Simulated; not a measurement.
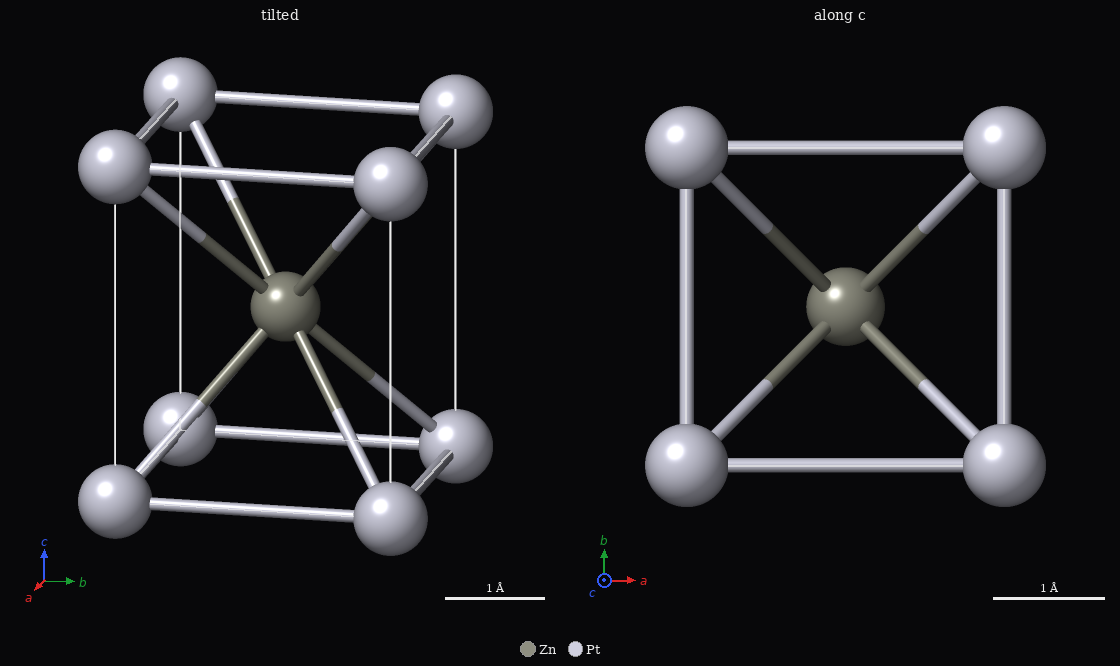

Ball-and-stick model, viewed slightly off an axis and along the c axis. Thin lines show the conventional unit cell, with boundary atoms drawn in all their periodic places.

- It has the composition ZnPt.
- Space group: P4/mmm (No. 123). Lattice: primitive tetragonal.
- The structure is of the kind named CuAu (L1₀) type.
- One cell contains 1 Zn, 1 Pt, 2 atoms in all.
- The coordination shell of Zn holds eight Pt and four Zn in a distorted cuboctahedral arrangement (about 2.7 Å to Pt, 2.9 Å to Zn). About every Pt there are eight Zn and four Pt in a distorted cuboctahedral arrangement (about 2.7 Å to Zn, 2.9 Å to Pt).
- The bonds build a three-dimensional framework.

Its origin is a structure as deposited in the Crystallography Open Database. Earlier steps of the study may have refined or changed the cell and positions. The program was used for an electronic-structure calculation on it.

The run behind this (2 atoms in its input) took 24 s of wall time on one thread (processor not recorded). The program was a development build.
